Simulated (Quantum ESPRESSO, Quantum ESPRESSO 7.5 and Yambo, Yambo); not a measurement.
**AgBr (Fm-3m): a self-consistent loop beyond G0W0, cycle by cycle**

Aim: iterate the self-energy on AgBr (Fm-3m) and follow the gap from cycle to cycle.

Main program and level: Quantum ESPRESSO 7.5 and Yambo 5.3.0; PBE and many-body steps on it, plane waves.

The database entry behind the starting cell differs from later determinations by our own check (about 0.6 % short of the room-temperature cell), so it need not match the best structure at ambient conditions.

### 1. The starting structure

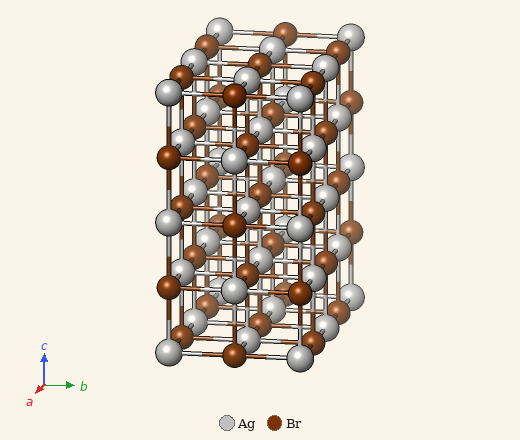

The starting structure, seen slightly off an axis (silver light grey, bromine brown). 2×1×2 cells are drawn. This picture shows the conventional cell, with its axes. Some periodic images of atoms are drawn too.

Structure file:

```cif
data_structure
_symmetry_space_group_name_H-M 'P 1'
_symmetry_Int_Tables_number 1
_cell_length_a 4.0590
_cell_length_b 4.0590
_cell_length_c 4.0590
_cell_angle_alpha 60.000
_cell_angle_beta 60.000
_cell_angle_gamma 60.000
_cell_volume 47.29
loop_
_atom_site_label
_atom_site_type_symbol
_atom_site_fract_x
_atom_site_fract_y
_atom_site_fract_z
_atom_site_occupancy
Ag1 Ag 0.00000 0.00000 0.00000 1
Br2 Br 0.50000 0.50000 0.50000 1
```

The cell and positions come from the Crystallography Open Database and are kept as given unless a step says otherwise.

### 2. Empty states on the mesh, 4×4×4 mesh, 125 bands

This step: Quantum ESPRESSO 7.5; DFT, PBE, plane waves, norm-conserving pseudopotentials.

The sums over transitions need many empty states on a uniform mesh; this step solves for them.

Input file pw.in:

```
&control
  calculation = 'nscf'
  prefix = 'x'
  outdir = 'o'
  pseudo_dir = 'pseudo'
/
&system
  ibrav = 0
  nat = 2
  ntyp = 2
  ecutwfc = 76.0
  nbnd = 125
  force_symmorphic = .true.
/
&electrons
  conv_thr = 1e-9
  electron_maxstep = 80
  diago_full_acc = .true.
  diago_thr_init = 5e-6
/
ATOMIC_SPECIES
  Ag 107.87 Ag.upf
  Br 79.904 Br.upf
CELL_PARAMETERS angstrom
  -0.0000000000 2.8701500000 2.8701500000
  2.8701500000 0.0000000000 2.8701500000
  2.8701500000 2.8701500000 0.0000000000
ATOMIC_POSITIONS crystal
  Ag 0.0000000000 0.0000000000 0.0000000000
  Br 0.5000000000 0.5000000000 0.5000000000
K_POINTS automatic
  4 4 4 0 0 0
```

Launch:

```bash
$ OMP_NUM_THREADS=1 mpirun -n 4 pw.x -nk 4 -in pw.in > pw.out
```

What it wrote:

```text
Program PWSCF v.7.5 starts

     This program is part of the open-source Quantum ESPRESSO suite
     for quantum simulation of materials; please cite
         "P. Giannozzi et al., J. Phys.:Condens. Matter 21 395502 (2009);
         "P. Giannozzi et al., J. Phys.:Condens. Matter 29 465901 (2017);
         "P. Giannozzi et al., J. Chem. Phys. 152 154105 (2020);
     in publications or presentations arising from this work. More details at

     Atomic positions and unit cell read from directory:
     o/x.save/

     Message from routine setup:
[...]
66.8888  67.6590  68.1242  68.7897  69.2319  69.2319  71.0270  71.0270
     [... 4 further rows ...]
    96.4317  96.6815  96.7006  96.7006  98.1345  98.1345  98.6422  98.6422
    99.4867  99.4867 100.0994 100.3273 100.8776

          k = 0.3536 0.0000 0.0000 (  3591 PWs)   bands (ev):

     [... further k-points ...]

     highest occupied, lowest unoccupied level (ev):     9.7176   10.3900

     XML data file, pseudopotentials, collected wavefunctions

=------------------------------------------------------------------------------=
   JOB DONE.
=------------------------------------------------------------------------------=
```

Wall time 6.8 s (4 MPI ranks of Arm Neoverse V2, shared host); peak memory 0.35 GiB.

This step gave:

```yaml
gap: 0.6724 eV
k_of_the_valence_top: 0, 0, -0.5
k_of_the_conduction_bottom: 0, 0, 0
least_direct_gap: 2.604 eV
k_points_computed: 8
lowest_point_of_the_top_converged_band_above_the_valence_top: 90.1828 eV
```

On this mesh the gap is 0.672 eV.

The density comes from a self-consistent run that is not shown.

### 3. Conversion and set-up

This step: Yambo 5.3.0; conversion and set-up on PBE, plane waves, norm-conserving pseudopotentials.

The states are converted to the many-body program's format and the q mesh is built.

Launch:

```bash
$ (cd o/x.save; p2y > p2y.log; mv SAVE ../..); yambo > setup.log
```

What it wrote:

```text
 Yambo, version 5.3.0

 [02] CORE Variables Setup
 =========================

  [02.01] Unit cells
  ==================

  Cell kind             :  FCC
  Atoms in the cell     :  Ag  Br
  number of Ag atoms    :  1
  number of Br atoms    :  1

  List of atomic masses
  Mass of Ag    :  107.8700
  Mass of Br    :  79.90400

  List of atomic coordinates    : [cc]
  Ag1       :  0.000000  0.000000  0.000000  order 1
  Br1       :  5.423797  5.423797  5.423797  order 2

  Alat factors          :  5.423797  5.423797  5.423797 [a.u.]
  Direct lattice volume :  319.1100 [a.u.]
[...]
==========================================

 IBZ Q-points                                      :   8
 BZ  Q-points                                      :   64

 K/Q-points units:
 rlu = crystal or reduced units; cc = cartesian coordinates; iku = interal k-units

 Q [1]          [rlu]:  0.000000  0.000000  0.000000
 Q [2]          [rlu]:  0.11377E-17  0.11377E-17  0.25000
 Q [3]          [rlu]: -0.22755E-17 -0.22755E-17 -0.50000
[...]
Q [7]          [rlu]:  0.22019E-17 -0.50000     -0.50000
 Q [8]          [rlu]:  0.250000 -0.500000 -0.250000

  [03.01] X indexes
  =================

   [03.01.01] Sigma indexes
   ========================

 [06] Game Over & Game summary
```

### 4. G0W0

Now the one-shot GW correction: screening in the RPA, then the self-energy of the levels asked for.

This step: G0W0 on PBE, plane waves, norm-conserving pseudopotentials.

Input file gw1.in:

```
HF_and_locXC
gw0
dyson
ppa
em1d
rim_cut
RandQpts= 1000000
RandGvec= 1 RL
EXXRLvcs= 76 Ry
VXCRLvcs= 304 Ry
Chimod= "HARTREE"
% BndsRnXp
 1 | 125 |
%
NGsBlkXp= 14.5 Ry
% LongDrXp
 1 | 1 | 1 |
%
% GbndRnge
 1 | 125 |
%
DysSolver= "n"
ExtendOut
PPAPntXp= 27.21138 eV
% QPkrange
 1 | 8 | 11 | 22 |
%
```

Launch:

```bash
$ OMP_NUM_THREADS=1 mpirun -n 4 yambo -F gw1.in -J gw1 -C gw1 > gw1.log
```

What it wrote:

```text
 Yambo, version 5.3.0

 [02] CORE Variables Setup
 =========================

  [... cell, symmetries and grids as in the set-up ...]

  [02.05] Energies & Occupations
  ==============================

  [X] === General ===
  [X] Electronic Temperature                        :  0.000000  0.000000 [eV K]
  [X] Bosonic    Temperature                        :  0.000000  0.000000 [eV K]
  [X] Finite Temperature mode                       : no
  [X] El. density                                   :  0.76131E+24 [cm-3]
  [X] Fermi Level                                   :  9.717580 [eV]

  [X] === Gaps and Widths ===
  [X] Conduction Band Min                           :  0.672400 [eV]
  [X] Valence Band Max                              :  0.000000 [eV]
  [X] Filled Bands                                  :  18
  [X] Empty Bands                                   :   19  125
  [X] Direct Gap                                    :  2.604421 [eV]
  [X] Direct Gap localized at k                     :  1
  [X] Indirect Gap                                  :  0.672400 [eV]
  [X] Indirect Gap between kpts                     :  3  1
  [X] Last valence band width                       :  2.284116 [eV]
  [X] 1st conduction band width                     :  4.310293 [eV]

 [03] Transferred momenta grid and indexing
 ==========================================

 IBZ Q-points                                      :   8
 BZ  Q-points                                      :   64

 K/Q-points units:
 rlu = crystal or reduced units; cc = cartesian coordinates; iku = interal k-units

 Q [1]          [rlu]:  0.000000  0.000000  0.000000
 Q [2]          [rlu]:  0.11377E-17  0.11377E-17  0.25000
 Q [3]          [rlu]: -0.22755E-17 -0.22755E-17 -0.50000
 Q [4]          [rlu]: -0.11010E-17  0.25000      0.25000
 Q [5]          [rlu]:  0.15016E-16  0.25000      0.50000
 Q [6]          [rlu]: -0.22755E-17  0.25000     -0.25000
 Q [7]          [rlu]:  0.22019E-17 -0.50000     -0.50000
 Q [8]          [rlu]:  0.250000 -0.500000 -0.250000

 [04] Coloumb potential Random Integration (RIM)
 ===============================================

  [04.01] RIM initialization
  ==========================

  * Diagonal components only detected *

  8 x (sBL volume)        :  0.097165 [a.u.]
  sBZ random points       :  1000000
  Points outside the sBZ  :   7968281
  RL volume               :  0.777319 [a.u.]
  Integrated volume       :  0.780413 [a.u.]

  [04.02] RIM integrals
  =====================

  Gamma point sphere radius             :  0.083391 [a.u.]
  Points outside the sphere             :   800476
  [Int_sBZ(q=0) 1/q^2]*(Vol_sBZ)^(-1/3) =:  7.776341
                                 should be <:  7.795600

  Summary of Coulomb integrals for non-metallic bands |Q|[au] RIM/Bare

  Q [1] 0.100000E-4 0.997530 * Q [2] 0.250811 1.068455
  Q [4] 0.289612 1.066792 * Q [6] 0.409573 1.029758
  Q [5] 0.480267 1.022667 * Q [3] 0.501623 1.020719
  Q [7] 0.579224 1.017590 * Q [8] 0.647592 1.014588

 [05] Dipoles
 ============

  [05.01] Setup: observables and procedures
  =========================================

 [06] Dynamic Dielectric Matrix (PPA)
 ====================================

 [WR./gw1//ndb.pp]---------------------------------------------------------------
  Brillouin Zone Q/K grids (IBZ/BZ)                :    8   64    8   64
  RL vectors                                       :   4477 [WF]
  Coulomb cutoff potential                         : none
  Electronic Temperature                           :  0.000000 [K]
  Bosonic    Temperature                           :  0.000000 [K]
  PPA    diel. fun.  energies                      : Perdew, Burke & Ernzerhof(X)+Perdew, Burke & Ernzerhof(C)
  wavefunctions                                    : Perdew, Burke & Ernzerhof(X)+Perdew, Burke & Ernzerhof(C)
  Global Gauge                                     : length
  X matrix size                                    :  307
  X band range                                     :    1  125
  X e/h energy range                               : -1.000000 -1.000000 [eV]
  X Time ordering                                  : R
  X Hxc Kernel                                     : HARTREE
  X Drude frequency                                :  0.000000  0.000000
  X poles                                          :  100.0000 [o/o]
  RL vectors in the sum                            :   4477
  [r,Vnl] included                                 : yes
  Field direction                                  :  0.577350E-5  0.577350E-5  0.577350E-5
  BZ energy Double Grid                            : no
  BZ energy DbGd points                            : 0
  BZ Q point size factor                           : -1.000000
  X Optical Averaged directions                    : none

 [07] Local Exchange-Correlation + Non-Local Fock
 ================================================

 [VXC] Plane waves :  28571
 [EXS] Plane waves :   3647

 QP @ state[ 1 ] K range:   1   8
 QP @ state[ 1 ] b range:  11  22

 [xc] Functional : Perdew, Burke & Ernzerhof(X)+Perdew, Burke & Ernzerhof(C)
 [xc] LIBXC used to calculate xc functional
  PP Number of Atomic Species                      :  2
  NLCC RL compoments                               :  28571
  PP Number of Atomic Species                      :  2
  NLCC RL compoments                               :  28571

 [xc] E_xc :  -26.50683 [Ha]
      E_xc :  -53.01365 [Ry]

  Local XC kind (lXC) : Perdew, Burke & Ernzerhof(X)+Perdew, Burke & Ernzerhof(C)
  Non-Local XC kind (nlXC) : Hartree-Fock

  Corrections @ K [1] :  [eV]
 <11|nlXC|11> = -29.88176  0.16528E-16 <11|lXC|11> = -23.18781  0.37763E-15
 <12|nlXC|12> = -29.88166 -0.47789E-17 <12|lXC|12> = -23.18781  0.94408E-15
 <13|nlXC|13> = -29.88162 -0.13444E-16 <13|lXC|13> = -23.18781  0.000000
 <14|nlXC|14> = -30.37154 -0.12350E-16 <14|lXC|14> = -23.53652  0.94408E-16
 <15|nlXC|15> = -30.37144  0.10898E-16 <15|lXC|15> = -23.53652  0.94408E-16
 <16|nlXC|16> = -19.87258  0.16803E-17 <16|lXC|16> = -14.93821 -0.18882E-15
[...]
Corrections @ K [2] :  [eV]
[...]
Corrections @ K [3] :  [eV]
[...]
Corrections @ K [4] :  [eV]
[...]
Corrections @ K [5] :  [eV]
[...]
[... 2 further k-points ...]
  Corrections @ K [8] :  [eV]
[...]
<20|nlXC|20> = -5.574176 -0.11191E-17 <20|lXC|20> = -10.65783 -0.64906E-16
 <21|nlXC|21> = -6.909495  0.89260E-18 <21|lXC|21> = -11.20191 -0.59005E-17
 <22|nlXC|22> = -6.909676 -0.39145E-18 <22|lXC|22> = -11.20191 -0.23602E-16

  [07.01] Hartree-Fock occupations report
  =======================================

  [Hartree-Fock] === General ===
  [Hartree-Fock] Electronic Temperature             :  0.000000  0.000000 [eV K]
  [Hartree-Fock] Bosonic    Temperature             :  0.000000  0.000000 [eV K]
  [Hartree-Fock] Finite Temperature mode            : no
  [Hartree-Fock] El. density                        :  0.76131E+24 [cm-3]
  [Hartree-Fock] Fermi Level                        :  9.717580 [eV]

  [Hartree-Fock] === Gaps and Widths ===
  [Hartree-Fock] Conduction Band Min                :  4.407455 [eV]
  [Hartree-Fock] Valence Band Max                   : -5.181535 [eV]
  [Hartree-Fock] Filled Bands                       :  18
  [Hartree-Fock] Empty Bands                        :   19  125
  [Hartree-Fock] Direct Gap                         :  11.27388 [eV]
  [Hartree-Fock] Direct Gap localized at k          :  1
  [Hartree-Fock] Indirect Gap                       :  9.588990 [eV]
  [Hartree-Fock] Indirect Gap between kpts          :  3  1
  [Hartree-Fock] Last valence band width            :  3.913272 [eV]
  [Hartree-Fock] 1st conduction band width          :  4.579437 [eV]

 [08] Dyson equation: Newton solver
 ==================================

  [08.01] G0W0 (W PPA)
  ====================

  [  GW  ] Bands range     :    1  125
  [GW/PPA] G damping       :  0.100000 [eV]

  QP @ state[ 1 ] K range:   1   8
  QP @ state[ 1 ] b range:  11  22

   Sc/G bands                                       :    1  125
   Sc/G damping                                     :  0.100000 ev
   Sc bands terminator                              : no
   Sx RL components                                 :   3647

   QP @ state[ 1 ] K range                          :   1   8
   QP @ state[ 1 ] b range                          :  11  22
   GF energies kind                                 : Perdew, Burke & Ernzerhof(X)+Perdew, Burke & Ernzerhof(C)
   GF WF`s kind                                     : Perdew, Burke & Ernzerhof(X)+Perdew, Burke & Ernzerhof(C)
   Xs energies kind                                 : Perdew, Burke & Ernzerhof(X)+Perdew, Burke & Ernzerhof(C)
   Xs WF`s kind                                     : Perdew, Burke & Ernzerhof(X)+Perdew, Burke & Ernzerhof(C)

 [11] Game Over & Game summary
```

Numbers from this step:

- G0W0 gap on the mesh: 2.026 eV
- starting gap on the mesh: 0.6724 eV
- k of the valence top: 0, 0, -0.5
- k of the conduction bottom: 0, 0, 0
- least direct G0W0 gap on the computed points: 4.493 eV
- Z at the valence top: 0.8027
- Z at the conduction bottom: 0.8284

The gap on the mesh goes from 0.67 eV to 2.03 eV, a correction of +1.35 eV.

### 5. evGW0, cycle 1

This step: evGW0 on PBE, plane waves, norm-conserving pseudopotentials.

gw2.in, as its differences from gw1.in of step 4:

```diff
@@ -27 +27,2 @@
 %
+GfnQPdb= "E < ./gw1/ndb.QP"
```

Launch:

```bash
$ OMP_NUM_THREADS=1 mpirun -n 4 yambo -F gw2.in -J gw2,gw1_W -C gw2 > gw2.log
```

What it wrote:

```text
 Yambo, version 5.3.0

 [02] CORE Variables Setup
 =========================

  [... cell, symmetries and grids as in the set-up ...]

  [02.05] Energies & Occupations
  ==============================

  [X] === General ===
  [X] Electronic Temperature                        :  0.000000  0.000000 [eV K]
  [X] Bosonic    Temperature                        :  0.000000  0.000000 [eV K]
  [X] Finite Temperature mode                       : no
  [X] El. density                                   :  0.76131E+24 [cm-3]
  [X] Fermi Level                                   :  9.717580 [eV]

  [X] === Gaps and Widths ===
  [X] Conduction Band Min                           :  0.672400 [eV]
  [X] Valence Band Max                              :  0.000000 [eV]
  [X] Filled Bands                                  :  18
  [X] Empty Bands                                   :   19  125
  [X] Direct Gap                                    :  2.604421 [eV]
  [X] Direct Gap localized at k                     :  1
  [X] Indirect Gap                                  :  0.672400 [eV]
  [X] Indirect Gap between kpts                     :  3  1
  [X] Last valence band width                       :  2.284116 [eV]
  [X] 1st conduction band width                     :  4.310293 [eV]

 [03] Transferred momenta grid and indexing
 ==========================================

 IBZ Q-points                                      :   8
 BZ  Q-points                                      :   64

 K/Q-points units:
 rlu = crystal or reduced units; cc = cartesian coordinates; iku = interal k-units

 Q [1]          [rlu]:  0.000000  0.000000  0.000000
 Q [2]          [rlu]:  0.11377E-17  0.11377E-17  0.25000
 Q [3]          [rlu]: -0.22755E-17 -0.22755E-17 -0.50000
[...]
[G+QP] Indirect Gap                               :  2.025598 [eV]
  [G+QP] Indirect Gap between kpts                  :  3  1
  [G+QP] Last valence band width                    :  2.467955 [eV]
  [G+QP] 1st conduction band width                  :  4.241177 [eV]

  [coarse-grid] Minimum Bare Gap        [ev]:  0.672400
  [coarse-grid] Minimum Gap Correction  [ev]:  1.353198

  Eqp @ K [1]
  -97.35653 -65.45033 -65.45033 -65.44983 -65.44983 -65.44983 -57.86011 -57.86011
  -57.86011 -16.08580  -2.52473  -2.52461  -2.52454  -2.49864  -2.49850  -2.46792
   -2.46785  -2.46795   2.02560  11.85978  11.85967  11.85978  12.87784  13.52719
[...]
Eqp @ K [2]
[...]
Eqp @ K [3]
[...]
Eqp @ K [4]
[...]
Eqp @ K [5]
[...]
[... 2 further k-points ...]
  Eqp @ K [8]
[...]
16.73930  17.74124  21.02255  21.02255  21.08227  21.95491  24.06783  24.06783
   24.50952  25.30321  28.33735  30.00208  30.00208  30.02944  31.24772  31.24772

 [07] Dipoles
 ============

  [07.01] Setup: observables and procedures
  =========================================

 [08] Dynamic Dielectric Matrix (PPA)
 ====================================

   Sc/G bands                                       :    1  125
   Sc/G damping                                     :  0.100000 ev
   Sc bands terminator                              : no
   Sx RL components                                 :   3647

   QP @ state[ 1 ] K range                          :   1   8
   QP @ state[ 1 ] b range                          :  11  22
   GF energies kind                                 : Perdew, Burke & Ernzerhof(X)+Perdew, Burke & Ernzerhof(C)+ E < ./gw1/ndb.QP + @E Fit
   GF WF`s kind                                     : Perdew, Burke & Ernzerhof(X)+Perdew, Burke & Ernzerhof(C)
   Xs energies kind                                 : Perdew, Burke & Ernzerhof(X)+Perdew, Burke & Ernzerhof(C)
   Xs WF`s kind                                     : Perdew, Burke & Ernzerhof(X)+Perdew, Burke & Ernzerhof(C)

 [13] Game Over & Game summary
```

This step gave:

- quasiparticle gap on the mesh: 2.174 eV
- gap of the density functional on the mesh: 0.6724 eV
- k of the valence top: 0, 0, -0.5
- k of the conduction bottom: 0, 0, 0
- least direct quasiparticle gap on the computed points: 4.665 eV
- Z at the valence top: 0.8050
- Z at the conduction bottom: 0.8403

Against G0W0 in Yambo (4×4×4 mesh, 125 bands, screening to 197.3 eV, Godby-Needs plasmon pole), the gap moves by +0.148 eV.

The program's own table gives 2.390 eV, which is too large where the input levels are shifted: this version takes Σc at the unshifted level E₀, yet steps from the shifted one. The value above is the Newton step from E₀, E₀ + Z(Σc + Σx − Vxc), rebuilt from the printed columns.

(Part 1 of 2 ends here.)

[Paths, hosts, dates, memory and timing lines, banners, echoed tables and standing remarks are left out of the program output.]

[Logs are printed without paths, hosts, clocks, repeated set-up lines and the standing remarks that a program may print on its own settings, such as how far it seeks lower states.]

[Runs of the session that timed out or met a known fault of the program may be left out.]

[Hosts, paths, dates, database ids (printed as entryN), source tags and the programs' standing remarks are cut or masked in the printed files.]
